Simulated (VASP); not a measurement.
# BN: electron bands, by element

BN (space group P6₃/mmc, No. 194), with a = 2.491 Å and c = 6.466 Å. An LDA calculation by VASP (a plane-wave cutoff of 460 eV and 10 × 10 × 4 k-points). The size of the dots shows how much of each state lies on each element, as shares of the weight projected on atoms.

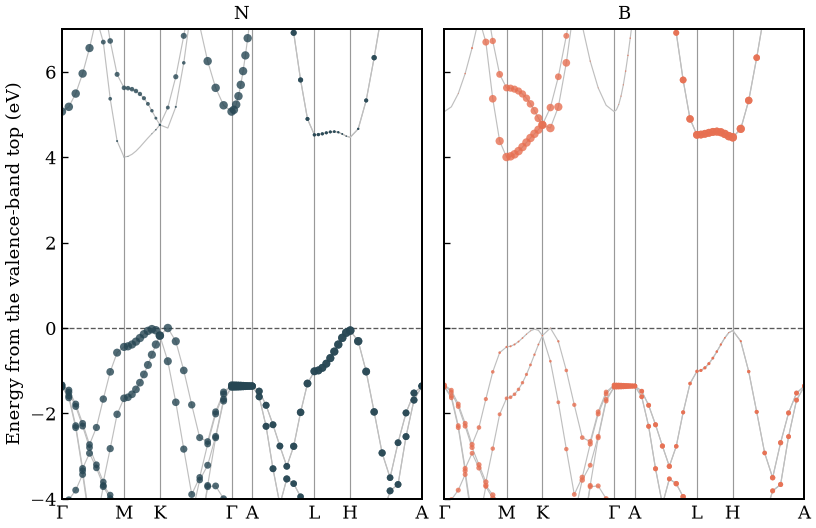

At the valence-band top, between K and Γ (about 11 % of the way from K), nearly all of the weight lies on N. At the conduction-band bottom, at M, nearly all of the weight lies on B. On the lines shown, the highest filled state is between K and Γ (about 11 % of the way from K), the lowest empty one at M. That makes an indirect gap of 4.00 eV. Vertical transitions start at 4.45 eV, at M. Gaps from LDA tend to fall short of measured ones, often by a third or more.

The run (VASP, SCF and bands, LDA, BN, 4 atoms, k-mesh 10×10×4, cutoff 460 eV) took 4 s on 8 MPI ranks of AMD EPYC 9R45 (Zen 5), shared host.
